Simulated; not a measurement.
# Optical response of a layer of BeI2 (model structure)

Wanted: the polarisability per area and the absorbance of a BeI2 (model structure) sheet. The cell was made here by substitution or stacking, whether or not such a phase is known.

Main program and level: unnamed code; DFT, PBE, plane-wave PAW, default files, scalar-relativistic, independent-particle optical response without local fields.

## 1. Set-up

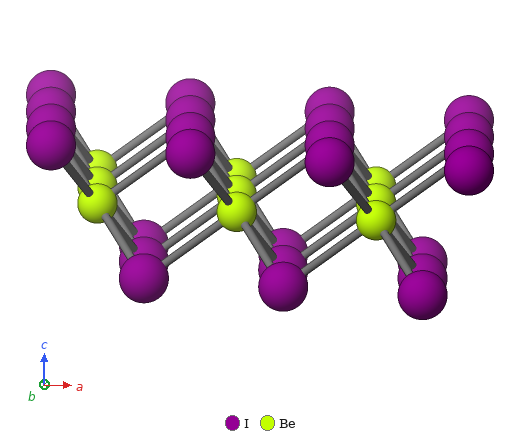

Start, viewed nearly edge on; iodine purple, beryllium green. 3×3×1 cells are drawn. Bonds to atoms that aren't drawn are left out. Some periodic images of atoms are drawn too.

The cell holds 3 atoms: 2 I and 1 Be. Its edges and angles: a = 3.740 Å, b = 3.740 Å, c = 30.015 Å, α = 90.0°, β = 90.0°, γ = 120.0°. All Mg replaced by Be in a single layer of MgI2. Vacuum lies along c. The height across the vacuum is the one that the program set for its solve, not the one typed.

Structure file:

```cif
data_structure
_symmetry_space_group_name_H-M 'P 1'
_symmetry_Int_Tables_number 1
_cell_length_a 3.7398
_cell_length_b 3.7398
_cell_length_c 30.0150
_cell_angle_alpha 90.000
_cell_angle_beta 90.000
_cell_angle_gamma 120.000
_cell_volume 363.56
loop_
_atom_site_label
_atom_site_type_symbol
_atom_site_fract_x
_atom_site_fract_y
_atom_site_fract_z
_atom_site_occupancy
I1 I 0.00000 0.00000 0.37560 1
I2 I 0.66667 0.33333 0.27207 1
Be3 Be 0.33333 0.66667 0.32384 1
```

## 2. Relaxation

The structure was built or cut out here, so it is relaxed before any spectrum is computed.

This step: DFT, PBE, plane-wave PAW, default files, scalar-relativistic, relaxation.

input.yaml

```yaml
crystal:
  lattice:
    - [3.73983294, 0.0, 0.0]
    - [-1.86991647, 3.23879033, 0.0]
    - [0.0, 0.0, 19.44]
  atoms:
    - { symbol: I, position: [0.0, 0.0, 0.57992526] }
    - { symbol: I, position: [0.66666667, 0.33333333, 0.42007474] }
    - { symbol: Be, position: [0.33333333, 0.66666667, 0.5] }
  periodic: [true, true, false]
kpoints:
  mp_grid: { grid: [8, 8, 1] }
scf:
  occupations: { method: fermi_dirac, width: 0.05 }
hamiltonian:
  xc: pbe
  pseudopotentials: { kind: paw }
output:
  forces: true
  stress: true
relax:
  f_tol: 0.02
  max_steps: 50
  cell: {}
```

The run is started by

```
$ dft run input.yaml --threads 4 --pin off --max-ram 8192MiB --backend cpu --events-out ev --progress --plain --runs-dir out
```

Numbers of over 12 decimals in the logs are rounded to 6 here.

What it wrote:

```text
Warning: crystal.periodic: the lattice vector that does not repeat stood 0.000° off the slab's normal, 19.440 Å along it as the deck builds it. The run solves the slab on a vector along the normal, 30.015 Å long, with every atom where it was (on the deck's vector they left 16.33 Å outside them, and the widest stretch free of ions among them is 1.55 Å). A fractional position that the run reports is one of the run's ce [...]
crystal.periodic: the lattice vector that does not repeat stood 0.000° off the slab's normal, 19.440 Å along it as the deck builds it. The run solves the slab on a vector along the normal, 30.015 Å long, with every atom where it was (on the deck's vector they left 16.33 Å outside them, and the widest stretch free of ions among them is 1.55 Å). A fractional position that the run reports is one of the run's cell, which [...]
Engine: dft, aarch64-unknown-linux-gnu
Pseudopotentials: kind: paw
Pseudopotential: I, paw, valence charge 17, recommended cutoff 420 eV (normal), I.paw
Pseudopotential: Be, paw, valence charge 2, recommended cutoff 420 eV (normal), Be.paw
Functional definition: PBE
  parameter kappa = 0.804
  parameter beta = 0.066725
  exchange = pbe_x(kappa = kappa, mu = beta*pi^2/3)
  correlation = pbe_c(beta = beta)
Crystal: 3 atoms, lattice volume = 363.558 Å³
Basis set: ecut = 420 eV, 7133 PW (Γ), exchange–correlation on 50×50×432 points (8 copies of the dense FFT grid, shifted against one another)
Bands: 22, of which v1, the nominal top of the filled ones, is band 18 counted from 1 (17 counted from 0)
Symmetry: 12 space group operations
Space group: P-3m1 (ITA 164), of the structure as read, at distance tolerance 7.1e-5 Å
k-points: 10 of 64
Non-local potential: I, projectors of the file, l = 0: 2, l = 1: 2, l = 2: 2, l = 3: 2
Non-local potential: Be, projectors of the file, l = 0: 2, l = 1: 2, l = 2: 1
PAW form: soft (Blöchl's): semilocal exchange-correlation on the pseudo side does not see the compensation charge
PAW one-centre angular grid: I, 590 points (default); XC on 64 Gauss nodes
PAW one-centre angular grid: Be, 110 points (default); XC on 64 Gauss nodes
Initial density: superposition of atomic densities (neutral atoms: chi_scale 0, normalization atom), corrected by the library's trained network
Initial wavefunctions: pseudopotential atomic-orbital guess
Functional: x = pbe(κ = 0.804, μ = 0.219515), c = pbe(β = 0.066725)
SCF iter   1: F=—  HF=-15119.409438 eV  |F-HF|=—  |Δ(HF+E_count)|=         —  Δρ=8.53e-4  dr2=1.30e-2  ethr=1.77e-3  ⟨swp⟩=17.8  Hψ=1961  notcnv=0
preconditioner: auto → none  [insulator: Δε(μ)=2.302 eV  Ē_g=9.710 eV  σ=0.050 eV  W_gap=1.00  n_scr=16 (ndim 8)  ℏωp=7.8 eV  f_vac=0.757  D(μ)=0.00/eV (n_scr^D=0)  ε∞_Penn≈1.6]
SCF iter   2: F=—  HF=-15119.409620 eV  |F-HF|=—  |Δ(HF+E_count)|=   1.82e-4  Δρ=7.83e-4  dr2=1.17e-2  ethr=3.60e-5  ⟨swp⟩=5.0  Hψ=707  notcnv=0
SCF iter   3: F=—  HF=-15119.407208 eV  |F-HF|=—  |Δ(HF+E_count)|=   2.41e-3  Δρ=2.36e-4  dr2=2.46e-4  ethr=3.26e-5  ⟨swp⟩=3.0  Hψ=348  notcnv=0
SCF iter   4: F=—  HF=-15119.407772 eV  |F-HF|=—  |Δ(HF+E_count)|=   5.64e-4  Δρ=8.21e-5  dr2=2.29e-5  ethr=6.85e-7  ⟨swp⟩=3.9  Hψ=536  notcnv=0
SCF iter   5: F=—  HF=-15119.407874 eV  |F-HF|=—  |Δ(HF+E_count)|=   1.02e-4  Δρ=1.64e-5  dr2=1.10e-6  ethr=6.37e-8  ⟨swp⟩=3.9  Hψ=514  notcnv=0
SCF iter   6: F=-15119.407878 eV  HF=-15119.407878 eV  |F-HF|=8.19e-11  |Δ(HF+E_count)|=   3.89e-6  Δρ=3.70e-6  dr2=4.81e-8  ethr=2.78e-10  ⟨swp⟩=4.9  Hψ=1216  notcnv=0
SCF 1 converged in 6 iterations: F = -15119.407878 eV  dr2 = 4.81e-8
  greatest PAW one-centre occupation: 0.999 electrons in one spin orbital (limit 2), on the I atom at site 1 (counted from 0), in its partial waves of l = 2
relax step   1: F+E_penalty+E_count = -15119.40787784 eV  Δ(F+E_penalty+E_count) = +0.000e0 eV  max|allowed force component| = 1.822e-1 eV/Å  Δτ_max = 0.0000 Å  P = +2.032 N/m  Ω = 363.558 Å³  fix = [c, alpha, beta]  reactions: c +0.000 N/m  (6 SCF iters, dr2 threshold 1.00e-7 eV, accepted)
Crystal: 3 atoms, lattice volume = 386.510 Å³
Basis set: ecut = 420 eV, 7601 PW (Γ), exchange–correlation on 50×50×432 points (8 copies of the dense FFT grid, shifted against one another)
Initial density: handed on by an earlier stage of this run
Initial wavefunctions: those handed on with the density
iter 1 solved again at ethr=1.11e-4 eV; its pass at ethr=3.10e-3 eV (dr2=4.01e-2 eV) is discarded
SCF iter   1: F=—  HF=-15119.266535 eV  |F-HF|=—  |Δ(HF+E_count)|=         —  Δρ=3.70e-3  dr2=4.19e-2  ethr=1.11e-4  ⟨swp⟩=3.2  Hψ=1901  notcnv=0
preconditioner: auto → none  [insulator: Δε(μ)=2.657 eV  Ē_g=9.843 eV  σ=0.050 eV  W_gap=1.00  n_scr=16 (ndim 8)  ℏωp=7.6 eV  f_vac=0.772  D(μ)=0.00/eV (n_scr^D=0)  ε∞_Penn≈1.6]
SCF iter   2: F=—  HF=-15119.254474 eV  |F-HF|=—  |Δ(HF+E_count)|=   1.21e-2  Δρ=1.47e-3  dr2=5.36e-3  ethr=1.11e-4  ⟨swp⟩=3.3  Hψ=357  notcnv=0
SCF iter   3: F=—  HF=-15119.254139 eV  |F-HF|=—  |Δ(HF+E_count)|=   3.35e-4  Δρ=5.72e-4  dr2=3.16e-3  ethr=1.49e-5  ⟨swp⟩=3.1  Hψ=428  notcnv=0
SCF iter   4: F=—  HF=-15119.253461 eV  |F-HF|=—  |Δ(HF+E_count)|=   6.78e-4  Δρ=2.22e-4  dr2=1.29e-4  ethr=8.77e-6  ⟨swp⟩=3.7  Hψ=438  notcnv=0
SCF iter   5: F=—  HF=-15119.253534 eV  |F-HF|=—  |Δ(HF+E_count)|=   7.31e-5  Δρ=5.50e-5  dr2=7.36e-6  ethr=3.59e-7  ⟨swp⟩=3.5  Hψ=437  notcnv=0
SCF iter   6: F=-15119.253535 eV  HF=-15119.253535 eV  |F-HF|=2.62e-9  |Δ(HF+E_count)|=   1.36e-6  Δρ=7.94e-6  dr2=1.13e-7  ethr=8.33e-10  ⟨swp⟩=6.4  Hψ=1164  notcnv=0
SCF 2 converged in 6 iterations: F = -15119.253535 eV  dr2 = 1.13e-7
relax step   2: F+E_penalty+E_count = -15119.25353538 eV  Δ(F+E_penalty+E_count) = +1.543e-1 eV  max|allowed force component| = 1.404e0 eV/Å  Δτ_max = 0.1950 Å  P = +1.417 N/m  Ω = 386.510 Å³  energy of the carried Pulay correction = -6.121e-4 eV  fix = [c, alpha, beta]  (6 SCF iters, dr2 threshold 3.00e-7 eV, rejected (line search))
Crystal: 3 atoms, lattice volume = 374.353 Å³
Basis set: ecut = 420 eV, 7313 PW (Γ), exchange–correlation on 50×50×432 points (8 copies of the dense FFT grid, shifted against one another)
iter 1 solved again at ethr=6.56e-5 eV; its pass at ethr=3.10e-3 eV (dr2=2.36e-2 eV) is discarded
SCF iter   1: F=—  HF=-15119.451433 eV  |F-HF|=—  |Δ(HF+E_count)|=         —  Δρ=2.73e-3  dr2=2.33e-2  ethr=6.56e-5  ⟨swp⟩=3.2  Hψ=1909  notcnv=0
preconditioner: auto → none  [insulator: Δε(μ)=2.522 eV  Ē_g=9.752 eV  σ=0.050 eV  W_gap=1.00  n_scr=16 (ndim 8)  ℏωp=7.7 eV  f_vac=0.759  D(μ)=0.00/eV (n_scr^D=0)  ε∞_Penn≈1.6]
SCF iter   2: F=—  HF=-15119.445101 eV  |F-HF|=—  |Δ(HF+E_count)|=   6.33e-3  Δρ=1.14e-3  dr2=2.66e-3  ethr=6.47e-5  ⟨swp⟩=2.4  Hψ=330  notcnv=0
SCF iter   3: F=—  HF=-15119.444744 eV  |F-HF|=—  |Δ(HF+E_count)|=   3.57e-4  Δρ=3.89e-4  dr2=1.04e-3  ethr=7.39e-6  ⟨swp⟩=3.5  Hψ=446  notcnv=0
SCF iter   4: F=—  HF=-15119.444586 eV  |F-HF|=—  |Δ(HF+E_count)|=   1.58e-4  Δρ=1.58e-4  dr2=2.07e-4  ethr=2.88e-6  ⟨swp⟩=3.5  Hψ=391  notcnv=0
SCF iter   5: F=—  HF=-15119.444549 eV  |F-HF|=—  |Δ(HF+E_count)|=   3.69e-5  Δρ=5.19e-5  dr2=5.36e-6  ethr=5.75e-7  ⟨swp⟩=3.0  Hψ=336  notcnv=0
SCF iter   6: F=—  HF=-15119.444558 eV  |F-HF|=—  |Δ(HF+E_count)|=   9.72e-6  Δρ=1.55e-5  dr2=4.35e-7  ethr=1.49e-8  ⟨swp⟩=3.2  Hψ=477  notcnv=0
SCF iter   7: F=—  HF=-15119.444599 eV  |F-HF|=—  |Δ(HF+E_count)|=   4.10e-5  Δρ=5.43e-6  dr2=3.86e-8  ethr=1.21e-9  ⟨swp⟩=3.1  Hψ=448  notcnv=0
SCF iter   8: F=—  HF=-15119.444599 eV  |F-HF|=—  |Δ(HF+E_count)|=   2.31e-9  Δρ=7.16e-7  dr2=2.14e-9  ethr=1.07e-10  ⟨swp⟩=2.8  Hψ=466  notcnv=0
SCF iter   9: F=—  HF=-15119.444599 eV  |F-HF|=—  |Δ(HF+E_count)|=  8.15e-10  Δρ=2.02e-7  dr2=1.08e-10  ethr=5.96e-12  ⟨swp⟩=3.6  Hψ=463  notcnv=0
SCF iter  10: F=-15119.444599 eV  HF=-15119.444599 eV  |F-HF|=7.28e-12  |Δ(HF+E_count)|=  6.18e-11  Δρ=2.60e-8  dr2=1.70e-12  ethr=1.00e-12  ⟨swp⟩=9.5  Hψ=1267  notcnv=0
SCF 3 converged in 10 iterations: F = -15119.444599 eV  dr2 = 1.70e-12
relax step   3: F+E_penalty+E_count = -15119.44459939 eV  Δ(F+E_penalty+E_count) = -3.672e-2 eV  max|allowed force component| = 1.383e-1 eV/Å  Δτ_max = 0.0485 Å  P = +1.110 N/m  Ω = 374.353 Å³  energy of the carried Pulay correction = -2.926e-4 eV  fix = [c, alpha, beta]  reactions: c +0.000 N/m  (10 SCF iters, accepted)
[...]
relax step   4: F+E_penalty+E_count = -15119.45586429 eV  Δ(F+E_penalty+E_count) = -1.126e-2 eV  max|allowed force component| = 3.901e-2 eV/Å  Δτ_max = 0.0063 Å  P = +0.398 N/m  Ω = 380.993 Å³  energy of the carried Pulay correction = -4.684e-4 eV  fix = [c, alpha, beta]  reactions: c +0.000 N/m  (6 SCF iters, dr2 threshold 3.00e-7 eV, accepted)
[...]
relax step   5: F+E_penalty+E_count = -15119.45753533 eV  Δ(F+E_penalty+E_count) = -1.671e-3 eV  max|allowed force component| = 1.280e-3 eV/Å  Δτ_max = 0.0017 Å  P = +0.023 N/m  Ω = 384.927 Å³  energy of the carried Pulay correction = -5.711e-4 eV  fix = [c, alpha, beta]  reactions: c +0.000 N/m  (5 SCF iters, dr2 threshold 2.31e-7 eV, accepted)
Basis set: ecut = 420 eV, 7553 PW (Γ), exchange–correlation on 54×54×432 points (8 copies of the dense FFT grid, shifted against one another)
Initial wavefunctions: pseudopotential atomic-orbital guess (no wavefunctions were taken with the density)
iter 1 solved again at ethr=1.12e-7 eV; its pass at ethr=3.10e-3 eV (dr2=4.05e-5 eV) is discarded
SCF iter   1: F=—  HF=-15119.438898 eV  |F-HF|=—  |Δ(HF+E_count)|=         —  Δρ=4.02e-4  dr2=1.92e-5  ethr=1.12e-7  ⟨swp⟩=6.4  Hψ=2864  notcnv=0
preconditioner: auto → none  [insulator: Δε(μ)=2.508 eV  Ē_g=9.572 eV  σ=0.050 eV  W_gap=1.00  n_scr=16 (ndim 8)  ℏωp=7.6 eV  f_vac=0.760  D(μ)=0.00/eV (n_scr^D=0)  ε∞_Penn≈1.6]
SCF iter   2: F=—  HF=-15119.451042 eV  |F-HF|=—  |Δ(HF+E_count)|=   1.21e-2  Δρ=2.01e-4  dr2=7.14e-6  ethr=5.33e-8  ⟨swp⟩=3.6  Hψ=402  notcnv=0
SCF iter   3: F=—  HF=-15119.455856 eV  |F-HF|=—  |Δ(HF+E_count)|=   4.81e-3  Δρ=9.72e-5  dr2=3.64e-6  ethr=1.98e-8  ⟨swp⟩=3.9  Hψ=492  notcnv=0
SCF iter   4: F=—  HF=-15119.457591 eV  |F-HF|=—  |Δ(HF+E_count)|=   1.74e-3  Δρ=3.79e-5  dr2=6.26e-7  ethr=1.01e-8  ⟨swp⟩=3.2  Hψ=405  notcnv=0
SCF iter   5: F=—  HF=-15119.457996 eV  |F-HF|=—  |Δ(HF+E_count)|=   4.04e-4  Δρ=1.17e-5  dr2=2.62e-8  ethr=1.74e-9  ⟨swp⟩=3.1  Hψ=332  notcnv=0
SCF iter   6: F=—  HF=-15119.458064 eV  |F-HF|=—  |Δ(HF+E_count)|=   6.80e-5  Δρ=2.55e-6  dr2=1.74e-9  ethr=7.28e-11  ⟨swp⟩=4.4  Hψ=521  notcnv=0
SCF iter   7: F=—  HF=-15119.458071 eV  |F-HF|=—  |Δ(HF+E_count)|=   7.34e-6  Δρ=4.67e-7  dr2=3.00e-10  ethr=4.82e-12  ⟨swp⟩=4.0  Hψ=386  notcnv=0
SCF iter   8: F=-15119.458072 eV  HF=-15119.458072 eV  |F-HF|=1.46e-8  |Δ(HF+E_count)|=   6.62e-7  Δρ=4.08e-8  dr2=1.34e-11  ethr=1.00e-12  ⟨swp⟩=8.2  Hψ=1361  notcnv=0
SCF 6 converged in 8 iterations: F = -15119.458072 eV  dr2 = 1.34e-11
relax step   6: F+E_penalty+E_count = -15119.45807154 eV  Δ(F+E_penalty+E_count) = -5.362e-4 eV  max|allowed force component| = 1.316e-3 eV/Å  Δτ_max = 0.0000 Å  P = +0.021 N/m  Ω = 384.927 Å³  fix = [c, alpha, beta]  reactions: c +0.000 N/m  stress off target by 2.13e-2 N/m on what of the cell is left free  SCF on the basis re-selected at this cell (its energy is not comparable with the rows above)  (8 SCF iters)
basis re-selected at this cell: Δ(F+E_penalty+E_count) = -5.362e-4 eV, ΔP = -0.002 N/m vs the last step (what re-selecting the basis moved, of the pressure what is left beyond the Pulay correction that the steps carried, after the strain that the cell walked since its last selection, with what the two solves' SCF thresholds leave and, on support functions, any second-order correction that the steps lacked; it is no measure of the basis error at this ecutwfc). The dense FFT grid was sized anew with the basis: this SCF ran on 27×27×216 points, the steps before it on 25×25×216, so part of this shift can come from that change (see relax.cell in the input reference). [rest of the remark cut]
SCF converged after 8 iterations
Free energy (F): -15119.458072 eV
Harris-Foulkes:  -15119.458072 eV  (|F-HF|=1.46e-8)
Internal energy: -15119.458072 eV  (E = F + TS)
E sigma→0 (E₀):  -15119.458072 eV
Fermi energy:    -4.552284 eV
--- Per-component energies (eV) ---
  E_band       = -1167.982835
  E_kinetic    = 394.885492
  E_local      = -56004.697098  (includes V_loc(G=0)·N_el)
  E_nonlocal   = -177.809910
  E_hartree    = 27864.939453
  E_xc         = -274.393847
  E_vxc        = -276.130059  (∫ρ·V_xc dr)
  E_paw        = -9691.655234  (= ΣΔE_a)
  E_vpaw       = -834.110934  (= ΣTr[D̂ρ^β])
  E_aug_tail   = -0.000001  (compensation charges beyond the density's cutoff)
  E_ewald      = 22769.273073
  E_smearing   = -0.000000  (= −TS)
  E_closure    = 0.000000  (closes the sum)
  Σ components = -15119.458072   (vs F -15119.458072, Δ=0.00e0)
--- Forces (eV/Å), atoms counted from 1 ---
  atom   1  I      0.00000000    -0.00000000    -0.00131600
  atom   2  I      0.00000000     0.00000000     0.00131600
  atom   3  Be    -0.00000000     0.00000000     0.00000000
  max |Σ_I F_I| component: 6.94e-18 eV/Å
--- 2D stress c σ (N/m, compression-positive) ---
        0.021278      -0.000000       0.000000
        0.000000       0.021278      -0.000000
        0.000000      -0.000000       0.000000
  P = ½ c Tr σ = 0.0213 N/m
--- Relaxed structure (5 steps of the walk, 4 accepted, 1 SCFs on fresh bases) ---
  F+E_penalty+E_count = -15119.45807154 eV   max|allowed force component| = 1.316e-3 eV/Å   (the final SCF, on the basis selected at the relaxed cell)
  cell:  # Å, volume = 384.9271 Å³
    - [3.848175, 0.0, 0]
    - [-1.924088, 3.332617, 0]
    - [0, 0, 30.0149882176]
  atoms:
    - { symbol: I, position: [0, 0, 0.374257] }
    - { symbol: I, position: [0.666667, 0.333333, 0.273420] }
    - { symbol: Be, position: [0.333333, 0.666667, 0.323838] }
```

The job ended after 10 s (4 threads of Arm Neoverse V2, shared host; peak memory 0.64 GiB).

With the open boundary the program solves in a cell lengthened to 30.0 Å along the normal; volumes below are of that cell.

Step by step:

```tsv
step	energy less that of the first step (eV)	largest force component (eV/Å)	volume (Å³)
1	0.0000	0.1822	363.56
2	0.1543	1.4041	386.51
3	-0.0367	0.1383	374.35
4	-0.0480	0.0390	380.99
5	-0.0497	0.0013	384.93
6*	-0.0502	0.0013	384.93
```

Relaxation steps marked * repeat the geometry before them on a plane-wave basis chosen anew for their cell, so energy and pressure can jump there. Relaxation step 2 was tried and not accepted.

Forces are held to the 12 operations that the run works with; a distortion that breaks them can't arise in this run.

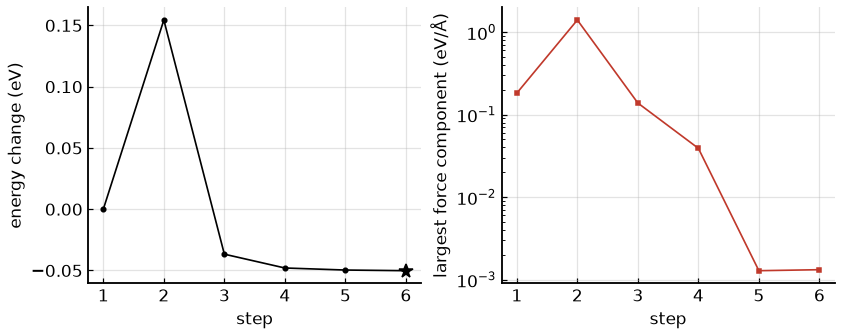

Energy and largest force along the relaxation. Stars mark steps on a basis chosen anew.

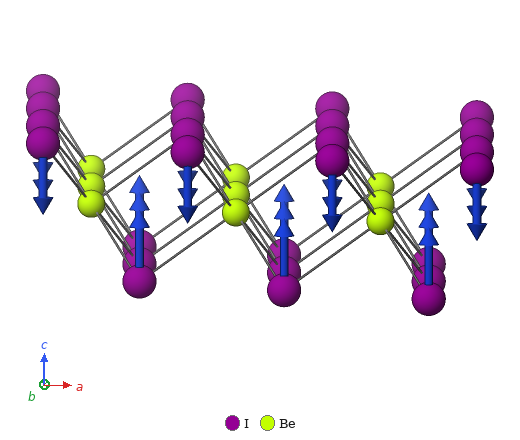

Displacements in the relaxation, exaggerated, measured against the changing cell; the longest in the cell stands for 0.04 Å. Bonds to atoms that aren't drawn are left out. 3×3×1 cells are drawn. Some periodic images of atoms are drawn too.

```tsv
cell as run	before	after	change
a (Å)	3.740	3.848	+2.9 %
b (Å)	3.740	3.848	+2.9 %
```

The atoms that moved most (Å, along periodic axes as changes of fractional coordinates times the final cell, across vacuum about the mean position):

```tsv
atom	dx	dy	dz	length
I1	0.000	0.000	-0.040	0.040
I2	0.000	0.000	0.040	0.040
```

Final coordinates:

```xyz
3
Lattice="3.8482 0.0000 0.0000 -1.9241 3.3326 0.0000 0.0000 0.0000 30.0150" Properties=species:S:1:pos:R:3
I     0.0000    0.0000   11.2333
I     1.9241    1.1109    8.2067
Be    0.0000    2.2217    9.7200
```

The relaxation ends with a largest force component of 0.0013 eV/Å.

(Part 1 of 2 ends here.)

[Logs are printed without paths, hosts, clocks, repeated set-up lines and the standing remarks that a program may print on its own settings, such as how far it seeks lower states.]

[Hosts, paths, dates, database ids (printed as entryN), source tags and the programs' standing remarks are cut or masked in the printed files.]
